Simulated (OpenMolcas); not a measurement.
# Run report: PH$_{2}$, single-point calculation

PH$_{2}$, multiplicity 4, SMILES [PH2], computed with MC-PDFT (tPBE)/3-21G (OpenMolcas 26.06).

The geometry is that of the parent species in another charge or spin state. The geometry comes from this level: PBE0-D4/def2-TZVP.

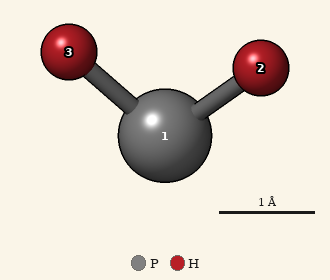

*The structure as given in the input (ball-and-stick view, seen at an oblique angle; atoms are numbered from 1 in the order of the input).*

Bond lengths as drawn: H–P 1.42 Å.

### Input
```
>>> EXPORT MOLCAS_PRINT=2

&GATEWAY
  BasLib = $CurrDir
  Coord
  3
  bohr
  P      0.99348572    -0.58462457     0.48794618
  H      0.21663820     1.98702812     0.33400909
  H     -1.21012392    -1.40240355    -0.82197417
  Basis = 3-21G
  Group = NoSym

&SEWARD

&RASSCF
  FileOrb = $CurrDir/step2.RasOrb
  Spin = 4
  Nactel = 7 0 0
  Inactive = 5
  Ras2 = 6
  OrbListing = Nothing
  OrbAppear = Compact

&MCPDFT
  KSDFT = T:PBE
```

Machine: 1 thread of AMD EPYC (Zen 3), 32 GiB of memory available, shared host.

Command:
```bash
export MOLCAS_MEM=1860
pymolcas step7.input > step7.log
```

### What the program printed
```
--- Start Module: gateway ---

                                              &GATEWAY

                       available to each process: 1.9 GB of memory, 1 thread

 Basis Set     1 Label: P.3-21G
 Basis set is read from library:.
 basistype.tbl is not found

 Basis Set     2 Label: H.3-21G
 Basis set is read from library:.
 basistype.tbl is not found

++    Symmetry information:
      ---------------------

                    Character Table for C1

                             E
                    a        1  x, y, xy, Rz, z, xz, Ry, yz, Rx, I
--

++    Basis set information:
      ----------------------

      Basis set label: P.3-21G.........

      Electronic valence basis set:
      ------------------
      Associated Effective Charge  15.000000 au
      Associated Actual Charge     15.000000 au
      Nuclear Model: Point charge

      Shell  nPrim  nBasis  Cartesian Spherical Contaminant
         s       9       4        X
         p       6       3        X

      Basis set label: H.3-21G.........

      Electronic valence basis set:
      ------------------
      Associated Effective Charge   1.000000 au
      Associated Actual Charge      1.000000 au
      Nuclear Model: Point charge

      Shell  nPrim  nBasis  Cartesian Spherical Contaminant
         s       3       2        X
--

++    Molecular structure info:
      -------------------------

                    ************************************************
                    **** Cartesian Coordinates / bohr, angstrom ****
                    ************************************************

     Center  Label                x              y              z                     x              y              z
        1      P1               0.993486      -0.584625       0.487946              0.525730      -0.309370       0.258210
        2      H2               0.216638       1.987028       0.334009              0.114640       1.051490       0.176750
        3      H3              -1.210124      -1.402404      -0.821974             -0.640370      -0.742120      -0.434970

                    ***************************************
                    *    InterNuclear Distances / bohr    *
                    ***************************************

               1 P1            2 H2            3 H3
    1 P1       0.000000
    2 H2       2.690834        0.000000
    3 H3       2.690827        3.854892        0.000000

                    *******************************************
                    *    InterNuclear Distances / angstrom    *
                    *******************************************

               1 P1            2 H2            3 H3
    1 P1       0.000000
    2 H2       1.423928        0.000000
    3 H3       1.423924        2.039921        0.000000

                    **************************************
                    *    Valence Bond Angles / degree    *
                    **************************************
                          Atom centers                 Phi
                      2 H2       1 P1       3 H3        91.50
--

            Nuclear Potential Energy             11.40838569 au

--- Stop Module: gateway /rc=_RC_ALL_IS_WELL_ ---

--- Start Module: seward ---

                                              &SEWARD

                       available to each process: 1.9 GB of memory, 1 thread

               SEWARD will generate:
                  Multipole Moment integrals up to order  2
                  Kinetic Energy integrals
                  Nuclear Attraction integrals (point charge)
                  One-Electron Hamiltonian integrals
                  Velocity integrals
                  Orbital angular momentum around (  0.9024  -0.5310   0.4432 )
                  Velocity quadrupole around (  0.9024  -0.5310   0.4432 )
                  Two-Electron Repulsion integrals

                   Integrals are discarded if absolute value <: 1.00E-14
                   Integral cutoff threshold is set to       <: 1.00E-16

            Nuclear Potential Energy             11.40838569 au

      Basis set specifications :
      Symmetry species         a
      Basis functions           17

--- Stop Module: seward /rc=_RC_ALL_IS_WELL_ ---
--- Module seward spent 2 seconds ---

--- Start Module: rasscf ---

                                              &RASSCF

                       available to each process: 1.9 GB of memory, 1 thread

      Header of the ONEINT file:
      --------------------------

      OrdInt status: non-squared

      Cartesian coordinates in angstrom:
      -----------------------------------------------------
      No.  Label        X            Y            Z
      -----------------------------------------------------
       1   P1         0.52573000  -0.30937000   0.25821000
       2   H2         0.11464000   1.05149000   0.17675000
       3   H3        -0.64037000  -0.74212000  -0.43497000
      -----------------------------------------------------
      Nuclear repulsion energy =   11.40838569

++    Wave function specifications:
      -----------------------------

      Number of closed shell electrons          10
      Number of electrons in active shells       7
      Max number of holes in RAS1 space          0
      Max nr of electrons in RAS3 space          0
      Number of inactive orbitals                5
      Number of active orbitals                  6
      Number of secondary orbitals               6
      Spin quantum number                      1.5
      State symmetry                             1
--

++    Orbital specifications:
      -----------------------

      Symmetry species                           1
                                                 a
      Frozen orbitals                            0
      Inactive orbitals                          5
      Active orbitals                            6
      RAS1 orbitals                              0
      RAS2 orbitals                              6
      RAS3 orbitals                              0
      Secondary orbitals                         6
      Deleted orbitals                           0
      Number of basis functions                 17
--

++    CI expansion specifications:
      ----------------------------

      Number of CSFs                            84
      Number of determinants                    90
      Number of root(s) required                 1
      Root chosen for geometry opt.              1
      CI root used                               1

      highest root included in the CI            1
      max. size of the explicit Hamiltonian     84
--

++    Optimization specifications:
      ----------------------------

      RASSCF algorithm: Conventional
      Maximum number of macro iterations       200
      Maximum number of SX iterations          100
      Threshold for RASSCF energy            1.000E-08
      Threshold for max MO rotation          1.000E-01
      Threshold for max BLB element          1.000E-04
      Level shift parameter                  5.000E-01
      Make Quasi-Newton update
--

      The MO-coefficients are taken from the file:
      step2.RasOrb
      Title: RASSCF average (pseudo-natural) orbitals

      Total molecular charge    0.00

      ************************************************************************************************************************
      *                                            Wave function control section                                             *
      ************************************************************************************************************************

                                         RASSCF iterations: Energy and convergence statistics
                                         ----------------------------------------------------

          iter iter root      energy       change     param      element    value   shift minimum  type update hh:mm:ss
 Nr of preliminary CI iterations:   1
        1   1    2    1  -339.91535909    0.00E+00  -1.45E-06    4  14 1 -1.19E-06   0.00   0.00    SX    NO    0:00:00
        2   1    2    1  -339.91535909   -3.01E-12  -6.49E-07    6  12 1  2.00E-07   0.00   0.00    SX    NO    0:00:00
        3   1    2    1  -339.91535909    1.08E-12  -2.35E-07    6  12 1  5.72E-08   0.00   0.00    SX    NO    0:00:00
        4   1    1    1  -339.91535909   -5.12E-13   0.00E+00    6  12 1  1.80E-08   0.00   0.00    SX    NO    0:00:00
      Convergence after  4 iterations
        5   1    1    1  -339.91535909    1.14E-13   0.00E+00    6  12 1  1.80E-08   0.00   0.00    SX    NO    0:00:00

      ************************************************************************************************************************
                                                      Wave function printout:
                       occupation of active orbitals, and spin coupling of open shells (u,d: Spin up or down)
      ************************************************************************************************************************

      Note: transformation to natural orbitals
      has been made, which may change the order of the CSFs.

      printout of CI-coefficients larger than  0.05 for root  1
      energy=    -339.915359
      conf/sym  111111     Coeff  Weight
             1  22uuu0  -0.97674 0.95403
             5  2u2u0u  -0.14640 0.02143
            23  2uuu02   0.07619 0.00581
            44  2u0u2u  -0.05450 0.00297
            51  20uuu2  -0.06419 0.00412

      Natural orbitals and occupation numbers for root  1
      sym 1:   1.989335   1.954541   1.021146   1.000000   0.978889   0.056088

      ************************************************************************************************************************
      *                                                    Final results                                                     *
      ************************************************************************************************************************

++    Final optimization conditions:
      ------------------------------

      Average CI energy                            -339.91535909
      RASSCF energy for state  1                   -339.91535909
      Super-CI energy                                 0.00000000
      RASSCF energy change                            0.00000000
      Max change in MO coefficients               0.000E+00
      Max non-diagonal density matrix element     0.000E+00
      Maximum BLB matrix element                  1.797E-08
      (orbital pair   6,  12 in symmetry   1)
      Norm of electronic gradient            3.156E-08
--

      Final state energy(ies):
      ------------------------

::    RASSCF root number  1 Total energy:   -339.91535909
      Von Neumann Entropy (Root   1) =  1.68436

      Mulliken population analysis for root number:  1
      -----------------------------------------------

++    Molecular charges:
      ------------------

      Mulliken charges per centre
      ---------------------------

                P1      H2      H3
      Total   14.7927  1.1037  1.1037

      N-E      0.2073 -0.1037 -0.1037

      Total electronic charge=   17.000000

      Total            charge=   -0.000000
--

      Expectation values of various properties for root number:  1
      -----------------------------------------------------------

++    Molecular properties:
      ---------------------

      Charge (e):
                      =   -0.0000
      Dipole Moment (debye):
      Origin of the operator (angstrom)=    0.4775   -0.2810    0.2345
                   X=  4.5512E-01               Y= -2.6786E-01               Z=  2.2353E-01           Total=  5.7346E-01
      Quadrupole Moment (debye*angstrom):
      Origin of the operator (angstrom)=    0.4775   -0.2810    0.2345
                  XX= -1.6049E+01              XY= -6.5536E-01              XZ= -6.6845E-01              YY= -1.7649E+01
                  YZ= -6.5175E-01              ZZ= -1.5411E+01
      In traceless form (debye*angstrom)
                  XX=  4.8149E-01              XY= -9.8305E-01              XZ= -1.0027E+00              YY= -1.9192E+00
                  YZ= -9.7762E-01              ZZ=  1.4377E+00
--

      Mulliken spin population analysis for root number:  1
      ---------------------------------------------------

++    Molecular charges:
      ------------------

      Mulliken spin population per centre
      ---------------------------

                P1      H2      H3
      Total    2.3566  0.3217  0.3217

      Total electronic spin=    3.000000
--

      Average orbitals are written to the RASORB file
      Natural orbitals for root   1 are written to the RASORB.1 file
      Spin density orbitals for root   1 are written to the SPDORB.1 file

--- Stop Module: rasscf /rc=_RC_ALL_IS_WELL_ ---
--- Module rasscf spent 2 seconds ---

--- Start Module: mcpdft ---

                                              &MCPDFT

                       available to each process: 1.9 GB of memory, 1 thread

 ###############################################################################
 ###    WARNING: Deprecation warning: KSDF should be replaced                ###
 ###    with FUNC keyword                                                    ###
 ###############################################################################

++    Wave function specifications:
      -----------------------------

      Number of closed shell electrons          10
      Number of electrons in active shells       7
      Max number of holes in RAS1 space          0
      Max nr of electrons in RAS3 space          0
      Number of inactive orbitals                5
      Number of active orbitals                  6
      Number of secondary orbitals               6
      Spin quantum number                      1.5
      State symmetry                             1
      Number of CSFs                            84
      Number of RASSCF root(s) available         1
--

++    Orbital specifications:
      -----------------------

      Symmetry species                           1
                                                 a
      Frozen orbitals                            0
      Inactive orbitals                          5
      Active orbitals                            6
      RAS1 orbitals                              0
      RAS2 orbitals                              6
      RAS3 orbitals                              0
      Secondary orbitals                         6
      Deleted orbitals                           0
      Number of basis functions                 17
--

++    MCPDFT specifications:
      ----------------------

      Cholesky decomposition                     Off
      Type of calculation                        MC-PDFT
      On-Top Functional                          T:PBE
      Exchange scaling factor                    1.00
      Correlation scaling factor                 1.00
      Wave function energy weight                0.00
--

      Numerical integration parameters
      --------------------------------
      Radial quadrature type:                         MHL
      Size of radial grid:                            75
      Lebedev angular grid:                           29
      Angular grid pruned with the crowding factor:  3.00E+00
                                 and fading factor:  6.00E+00
      Screening threshold for integral computation:   1.00E-11
      Radial quadrature accuracy:                     1.00E-25
      Maximum batch size:                             128
      AO values are stored on disk

++    DFT functional specifications:
      ------------------------------
      Using Libxc version: 6.2.2
      Please cite the following reference:
      S. Lehtola, C. Steigemann, M. J.T. Oliveira, and M. A.L. Marques.,  SoftwareX 7, 1–5 (2018) doi:10.1016/j.softx.2017.11.002

      * Perdew, Burke & Ernzerhof
        - J. P. Perdew, K. Burke, and M. Ernzerhof.,  Phys. Rev. Lett. 77, 3865 (1996) doi:10.1103/PhysRevLett.77.3865
        - J. P. Perdew, K. Burke, and M. Ernzerhof.,  Phys. Rev. Lett. 78, 1396 (1997) doi:10.1103/PhysRevLett.78.1396
      * Perdew, Burke & Ernzerhof
        - J. P. Perdew, K. Burke, and M. Ernzerhof.,  Phys. Rev. Lett. 77, 3865 (1996) doi:10.1103/PhysRevLett.77.3865
        - J. P. Perdew, K. Burke, and M. Ernzerhof.,  Phys. Rev. Lett. 78, 1396 (1997) doi:10.1103/PhysRevLett.78.1396
--
   File JOBOLD not found -- use JOBIPH.
      The MO-coefficients are taken from the file:
      JOBIPH
 Reference MC-SCF energies taken from JOBIPH

++    MC-PDFT RESULTS, STATE 0001
      ---------------------------

      MCSCF reference energy                                             -339.91535909

      Integrated total density:                                                 17.000
      Integrated alpha density before functional transformation:                10.000
      Integrated  beta density before functional transformation:                 7.000
      Integrated alpha density  after functional transformation:                10.262
      Integrated  beta density  after functional transformation:                 6.738
      Integrated alpha tau     before functional transformation:                 0.000
      Integrated  beta tau     before functional transformation:                 0.000
      Integrated alpha tau      after functional transformation:                 0.000
      Integrated  beta tau      after functional transformation:                 0.000
      NOTE:
      Densities after transformation are intermediate quantities
      and should not be interpreted as real spin densities

      Exchange energy scaling factor                                          1.000000
      Correlation energy scaling factor                                       1.000000

      Integrated alpha exchange energy                                      -12.285357
      Integrated beta  exchange energy                                      -10.883214
      Integrated  correlation   energy                                       -0.584120

      Nuclear Repulsion energy                                             11.40838569
      CASSCF contribution energy                                         -316.56624113
      On-top energy                                                       -23.75269205

      Total MCPDFT energy for state   1                                  -340.31893317
--

::    MCPDFT root number  1 Total energy:   -340.31893317

--- Stop Module: mcpdft /rc=_RC_ALL_IS_WELL_ ---

.##################.
.# Happy landing! #.
.##################.

    Timing: Wall=5.67 User=4.17 System=1.16
```

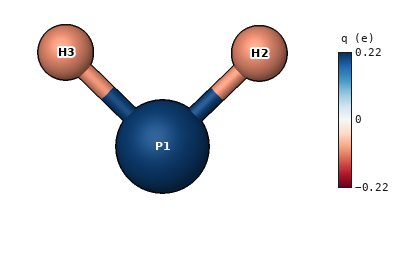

*Mulliken charges, as the colour of each atom (ball-and-stick view, seen on its broad side; atoms are numbered from 1 in the order of the input).*

By element: P +0.21 and H −0.10 e.

### Results in brief

```csv
quantity,value
outcome,converged
total energy,−340.318933 hartree
basis functions,17
dipole moment,0.57 debye
wall time,6.3 s
peak memory,0.37 GiB
```
